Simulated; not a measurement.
# Atoms in WSi₂

WSi₂, hexagonal, space group P6₂22 (No. 180); a = 4.564 Å and c = 6.586 Å. This is the relaxed structure, by PBE with D3(BJ) dispersion.

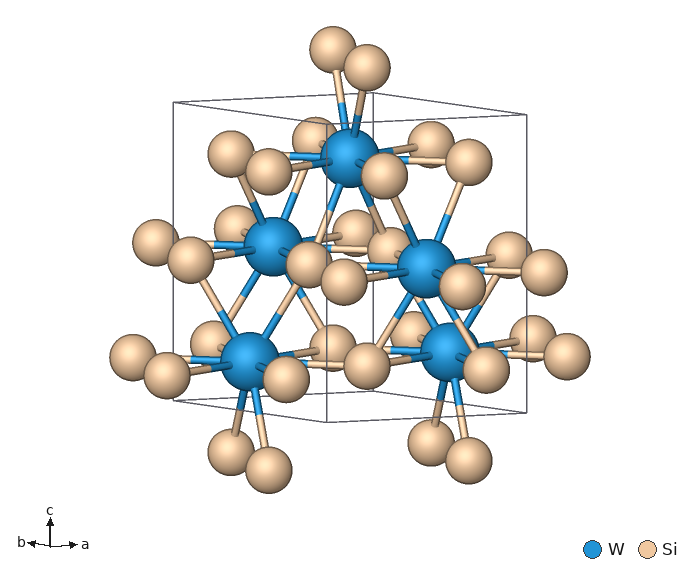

The frame is the conventional cell. Atoms beyond the cell are drawn where they complete the neighbours of those inside.

Each W has ten Si neighbours, 2.57–2.66 Å away. Each Si is bound to five W. The bonds link all atoms into one three-dimensional net.

The conventional cell holds 3 formula units in 118.8 Å³, which makes a density of 10.06 g/cm³. The structure is taken as given: this run doesn't tell whether it is the form that the compound takes at room conditions.

Cost of the run (cell relaxation, PBE+D3(BJ), Si2W, 9 atoms, k-mesh 9×9×6, cutoff 420 eV): 33 s of wall time on 4 threads of Arm Neoverse V2, shared host.
